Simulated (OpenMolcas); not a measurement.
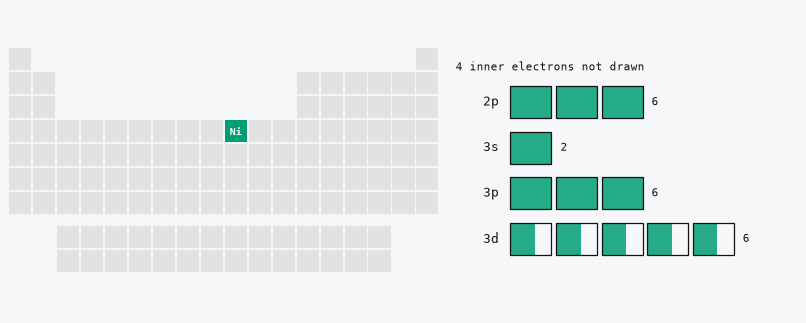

Left, the place of nickel in the periodic table; right, the outer shells of the leading configuration of the lowest level: a box for each of the 2l + 1 orbitals, shaded by the share of the shell that is filled, with the electron count at the right.

**Run report: Ni⁴⁺, multiconfigurational calculation (part 1 of 2)**

- system: Ni⁴⁺, among 4 point charges of −2.5 e at 2.03 Å, tetrahedron (Td), whose field is part of the energies.
- method: state-averaged CASSCF, active space 6 electrons in the shell 3d, basis ANO-RCC-VDZP, DKH2 scalar Hamiltonian, spin-orbit coupling by RASSI with atomic mean-field integrals (OpenMolcas)

## The input
```
&GATEWAY
Coord
1

Ni 0.0 0.0 0.0
Basis=ANO-RCC-VDZP
Group=NoSym
NoMove
AngMom=0.0 0.0 0.0
AMFI
XField
4 Angstrom 0
1.172021 1.172021 1.172021 -2.500000
1.172021 -1.172021 -1.172021 -2.500000
-1.172021 1.172021 -1.172021 -2.500000
-1.172021 -1.172021 1.172021 -2.500000
&SEWARD
&RASSCF
FileOrb=start.orb
Symmetry=1
Spin=5
nActEl=6 0 0
Inactive=9
Ras2=5
CIRoot=5 5 1
SDav=5
CIMx=300
Iter=120 100
PrWF=0.3
OrbListing=Nothing
MaxOrb=0
>>> COPY $Project.JobIph JOB001
&RASSCF
FileOrb=start.orb
Symmetry=1
Spin=3
nActEl=6 0 0
Inactive=9
Ras2=5
CIRoot=45 45 1
SDav=45
CIMx=300
Iter=120 100
PrWF=0.3
OrbListing=Nothing
MaxOrb=0
>>> COPY $Project.JobIph JOB002
&RASSCF
FileOrb=start.orb
Symmetry=1
Spin=1
nActEl=6 0 0
Inactive=9
Ras2=5
CIRoot=50 50 1
SDav=50
CIMx=300
Iter=120 100
PrWF=0.3
OrbListing=Nothing
MaxOrb=0
>>> COPY $Project.JobIph JOB003
&RASSI
NrOfJobIphs=3 5 45 50
1 2 3 4 5
1 2 3 4 5 6 7 8 9 10 11 12 13 14 15 16 17 18 19 20 21 22 23 24 25 26 27
28 29 30 31 32 33 34 35 36 37 38 39 40 41 42 43 44 45
1 2 3 4 5 6 7 8 9 10 11 12 13 14 15 16 17 18 19 20 21 22 23 24 25 26 27
28 29 30 31 32 33 34 35 36 37 38 39 40 41 42 43 44 45 46 47 48 49 50
IphNames
JOB001
JOB002
JOB003
EJob
SpinOrbit
DIPRint=1.0
SOCoupling=1000.0
Subsets=2
Property=9
'ANGMOM' 1 'ANGMOM' 2 'ANGMOM' 3 'MLTPL  1' 1 'MLTPL  1' 2 'MLTPL  1' 3
'AMFI' 1 'AMFI' 2 'AMFI' 3
SOProperty=3
'ANGMOM' 1 'ANGMOM' 2 'ANGMOM' 3
```

The file start.orb holds starting orbitals from an earlier step. A driver script formed the levels outside the program, from RASSI's spin-orbit matrix and the active-space energies, averaged over the components of each term or state.

Launched with:
```bash
OMP_NUM_THREADS=1 MOLCAS_MEM=1689 MOLCAS_PROJECT=a pymolcas a.inp > a.log  # once for each step of the input, in one work folder
```

## The program's output (extracts)
```
--- SEWARD ---
Basis set label: NI.ANO-RCC...5S4P2D1F.

      Electronic valence basis set:
      ------------------
      Associated Effective Charge  28.000000 au
      Associated Actual Charge     28.000000 au
      Nuclear Model: Point charge

      Shell  nPrim  nBasis  Cartesian Spherical Contaminant
         s      21       5        X
         p      15       4        X
         d      10       2                 X
         f       6       1                 X
                  Relativistic Douglas-Kroll-Hess integrals:
                    - DKH order of Hamiltonian: 2
                    - DKH order of Properties : 0
                  Atomic mean-field integrals
--- RASSCF ---
Wave function specifications:
      -----------------------------

      Number of closed shell electrons          18
      Number of electrons in active shells       6
      Max number of holes in RAS1 space          0
      Max nr of electrons in RAS3 space          0
      Number of inactive orbitals                9
      Number of active orbitals                  5
      Number of secondary orbitals              20
      Spin quantum number                      2.0
      State symmetry                             1
Orbital specifications:
      -----------------------

      Symmetry species                           1
                                                 a
      Frozen orbitals                            0
      Inactive orbitals                          9
      Active orbitals                            5
      RAS1 orbitals                              0
      RAS2 orbitals                              5
      RAS3 orbitals                              0
      Secondary orbitals                        20
      Deleted orbitals                           0
      Number of basis functions                 34
      Number of CSFs                             5
      Number of root(s) required                 5
      Iter CI   SX   CI       RASSCF       Energy    max ROT     max BLB   max BLB  Level Ln srch  Step   QN
          iter iter root      energy       change     param      element    value   shift minimum  type update
 Nr of preliminary CI iterations:   1
      Total energies have been shifted. Add                -1000.00 au
        1   1    7    0  -524.53637940    0.00E+00  -2.06E-01*  11  24 1  8.57E-01*  0.00   0.00    SX    NO
        2   1    6    0  -525.38353513   -8.47E-01* -3.77E-02    8  21 1  4.07E-01*  0.00   0.00    SX    NO
        3   1    6    0  -525.41972001   -3.62E-02*  3.28E-02    8  21 1 -9.93E-02*  0.00   0.00    SX    NO
        4   1    6    0  -525.42719874   -7.48E-03* -1.78E-02    8  21 1  7.54E-02*  0.00   0.00    SX    NO
        5   1    6    0  -525.42950915   -2.31E-03*  6.60E-03    9  22 1 -4.22E-02*  0.00   0.63    QN   YES
        6   1    5    0  -525.43082279   -1.31E-03*  3.07E-04    9  22 1 -1.22E-03*  0.00   1.04    QN   YES
        7   1    3    0  -525.43082485   -2.06E-06*  4.11E-06    8  21 1  5.73E-05   0.00   1.00    QN   YES
        8   1    3    0  -525.43082485   -1.48E-09  -1.06E-06    9  22 1  7.04E-06   0.00   1.15    QN   YES
      Convergence after  8 iterations
        9   1    3    0  -525.43082485   -3.46E-11  -1.06E-06    7  11 1  2.60E-07   0.00   1.15    QN   YES
      Natural orbitals and occupation numbers for root  1
      sym 1:   1.000000   1.000000   1.000000   2.000000   1.000000
      Natural orbitals and occupation numbers for root  2
      sym 1:   1.000000   1.000000   2.000000   1.000000   1.000000
      Natural orbitals and occupation numbers for root  3
      sym 1:   2.000000   1.000000   1.000000   1.000000   1.000000
::    RASSCF root number  1 Total energy:  -1525.43379137
::    RASSCF root number  2 Total energy:  -1525.43379137
::    RASSCF root number  3 Total energy:  -1525.42884717
::    RASSCF root number  4 Total energy:  -1525.42884717
::    RASSCF root number  5 Total energy:  -1525.42884717
--- RASSCF ---
Wave function specifications:
      -----------------------------

      Number of closed shell electrons          18
      Number of electrons in active shells       6
      Max number of holes in RAS1 space          0
      Max nr of electrons in RAS3 space          0
      Number of inactive orbitals                9
      Number of active orbitals                  5
      Number of secondary orbitals              20
      Spin quantum number                      1.0
      State symmetry                             1
Orbital specifications:
      -----------------------

      Symmetry species                           1
                                                 a
      Frozen orbitals                            0
      Inactive orbitals                          9
      Active orbitals                            5
      RAS1 orbitals                              0
      RAS2 orbitals                              5
      RAS3 orbitals                              0
      Secondary orbitals                        20
      Deleted orbitals                           0
      Number of basis functions                 34
      Number of CSFs                            45
      Number of root(s) required                45
      Iter CI   SX   CI       RASSCF       Energy    max ROT     max BLB   max BLB  Level Ln srch  Step   QN
          iter iter root      energy       change     param      element    value   shift minimum  type update
 Nr of preliminary CI iterations:   1
      Total energies have been shifted. Add                -1000.00 au
        1   1    5    0  -525.22742372    0.00E+00   8.99E-03   10  23 1 -2.38E-02*  0.00   0.00    SX    NO
        2   1    5    0  -525.22806118   -6.37E-04*  3.68E-03    9  20 1 -1.90E-02*  0.00   0.00    SX    NO
        3   1    5    0  -525.22818094   -1.20E-04* -2.43E-03    9  20 1  9.11E-03*  0.00   0.00    SX    NO
        4   1    5    0  -525.22822194   -4.10E-05*  1.43E-03    9  20 1 -5.76E-03*  0.00   0.00    SX    NO
        5   1    5    0  -525.22823679   -1.48E-05*  5.38E-04    9  20 1  3.43E-03*  0.00   0.62    QN   YES
        6   1    3    0  -525.22824514   -8.36E-06*  1.17E-06    9  20 1  4.59E-06   0.00   1.00    QN   YES
        7   1    2    0  -525.22824514   -2.73E-11   2.76E-08    9  20 1 -2.35E-07   0.00   1.01    QN   YES
      Convergence after  7 iterations
        8   1    2    0  -525.22824514   -2.96E-12   2.76E-08    9  20 1 -3.08E-08   0.00   1.01    QN   YES
      Natural orbitals and occupation numbers for root  1
      sym 1:   0.781522   1.021679   1.569349   1.021816   1.605635
      Natural orbitals and occupation numbers for root  2
      sym 1:   0.781625   1.021675   1.589155   1.585881   1.021664
      Natural orbitals and occupation numbers for root  3
      sym 1:   1.021784   0.781531   1.604802   1.021696   1.570188
::    RASSCF root number  1 Total energy:  -1525.30161413
::    RASSCF root number  2 Total energy:  -1525.30161413
::    RASSCF root number  3 Total energy:  -1525.30161413
::    RASSCF root number  4 Total energy:  -1525.30056444
::    RASSCF root number  5 Total energy:  -1525.30056444
::    RASSCF root number  6 Total energy:  -1525.29770393
::    RASSCF root number  7 Total energy:  -1525.29770393
::    RASSCF root number  8 Total energy:  -1525.29770393
::    RASSCF root number  9 Total energy:  -1525.29666930
::    RASSCF root number 10 Total energy:  -1525.29666930
::    RASSCF root number 11 Total energy:  -1525.29666930
::    RASSCF root number 12 Total energy:  -1525.28434682
::    RASSCF root number 13 Total energy:  -1525.28434682
::    RASSCF root number 14 Total energy:  -1525.28434682
::    RASSCF root number 15 Total energy:  -1525.28054152
::    RASSCF root number 16 Total energy:  -1525.27914768
::    RASSCF root number 17 Total energy:  -1525.27914768
::    RASSCF root number 18 Total energy:  -1525.27914768
::    RASSCF root number 19 Total energy:  -1525.27661385
::    RASSCF root number 20 Total energy:  -1525.27661385
::    RASSCF root number 21 Total energy:  -1525.27661385
::    RASSCF root number 22 Total energy:  -1525.26654380
::    RASSCF root number 23 Total energy:  -1525.26490032
::    RASSCF root number 24 Total energy:  -1525.26490032
::    RASSCF root number 25 Total energy:  -1525.26490032
::    RASSCF root number 26 Total energy:  -1525.26438430
::    RASSCF root number 27 Total energy:  -1525.26438430
::    RASSCF root number 28 Total energy:  -1525.26152784
::    RASSCF root number 29 Total energy:  -1525.26152784
::    RASSCF root number 30 Total energy:  -1525.26152784
--- RASSCF ---
Wave function specifications:
      -----------------------------

      Number of closed shell electrons          18
      Number of electrons in active shells       6
      Max number of holes in RAS1 space          0
      Max nr of electrons in RAS3 space          0
      Number of inactive orbitals                9
      Number of active orbitals                  5
      Number of secondary orbitals              20
      Spin quantum number                      0.0
      State symmetry                             1
Orbital specifications:
      -----------------------

      Symmetry species                           1
                                                 a
      Frozen orbitals                            0
      Inactive orbitals                          9
      Active orbitals                            5
      RAS1 orbitals                              0
      RAS2 orbitals                              5
      RAS3 orbitals                              0
      Secondary orbitals                        20
      Deleted orbitals                           0
      Number of basis functions                 34
      Number of CSFs                            50
      Number of root(s) required                50
      Iter CI   SX   CI       RASSCF       Energy    max ROT     max BLB   max BLB  Level Ln srch  Step   QN
          iter iter root      energy       change     param      element    value   shift minimum  type update
 Nr of preliminary CI iterations:   1
      Total energies have been shifted. Add                -1000.00 au
        1   1    5    0  -525.12736620    0.00E+00  -4.42E-03   10  23 1 -1.19E-02*  0.00   0.00    SX    NO
        2   1    5    0  -525.12752560   -1.59E-04* -1.80E-03    8  22 1 -9.56E-03*  0.00   0.00    SX    NO
        3   1    5    0  -525.12755554   -2.99E-05* -1.19E-03    8  22 1  4.57E-03*  0.00   0.00    SX    NO
        4   1    5    0  -525.12756588   -1.03E-05* -7.03E-04    8  22 1 -2.90E-03*  0.00   0.00    SX    NO
        5   1    5    0  -525.12756963   -3.75E-06* -2.65E-04    8  22 1  1.73E-03*  0.00   0.62    QN   YES
        6   1    3    0  -525.12757176   -2.13E-06*  3.67E-07   10  23 1 -1.39E-06   0.00   1.00    QN   YES
        7   1    2    0  -525.12757176   -1.82E-12  -1.95E-08    8  22 1 -1.71E-07   0.00   2.50    QN   YES
      Convergence after  7 iterations
        8   1    2    0  -525.12757176    2.05E-12  -1.95E-08    8  22 1 -1.63E-08   0.00   2.50    QN   YES
      Natural orbitals and occupation numbers for root  1
      sym 1:   0.997425   0.725186   1.039932   1.515534   1.721923
      Natural orbitals and occupation numbers for root  2
      sym 1:   0.801763   1.116509   1.721923   0.844270   1.515534
      Natural orbitals and occupation numbers for root  3
      sym 1:   0.822793   0.767765   1.534074   1.172912   1.702456
::    RASSCF root number  1 Total energy:  -1525.23615547
::    RASSCF root number  2 Total energy:  -1525.23615547
::    RASSCF root number  3 Total energy:  -1525.23577699
::    RASSCF root number  4 Total energy:  -1525.23577699
::    RASSCF root number  5 Total energy:  -1525.23577699
::    RASSCF root number  6 Total energy:  -1525.23454822
::    RASSCF root number  7 Total energy:  -1525.23142653
::    RASSCF root number  8 Total energy:  -1525.23142653
::    RASSCF root number  9 Total energy:  -1525.23142653
::    RASSCF root number 10 Total energy:  -1525.23118438
::    RASSCF root number 11 Total energy:  -1525.23118438
::    RASSCF root number 12 Total energy:  -1525.23118438
::    RASSCF root number 13 Total energy:  -1525.23103857
::    RASSCF root number 14 Total energy:  -1525.22494292
::    RASSCF root number 15 Total energy:  -1525.22494292
::    RASSCF root number 16 Total energy:  -1525.22494292
::    RASSCF root number 17 Total energy:  -1525.22121497
::    RASSCF root number 18 Total energy:  -1525.22121497
::    RASSCF root number 19 Total energy:  -1525.21923549
::    RASSCF root number 20 Total energy:  -1525.21923549
::    RASSCF root number 21 Total energy:  -1525.21923549
::    RASSCF root number 22 Total energy:  -1525.21725801
::    RASSCF root number 23 Total energy:  -1525.18698608
::    RASSCF root number 24 Total energy:  -1525.17310754
::    RASSCF root number 25 Total energy:  -1525.17310754
::    RASSCF root number 26 Total energy:  -1525.16844872
::    RASSCF root number 27 Total energy:  -1525.16844872
::    RASSCF root number 28 Total energy:  -1525.16844872
::    RASSCF root number 29 Total energy:  -1525.12962053
::    RASSCF root number 30 Total energy:  -1525.12962053
```

(Continued in part 2.) Outcome of the run: converged.

Run time: the OpenMolcas run behind this took 23 s on one thread of Arm Neoverse V2. The host was shared, so the time is rough.
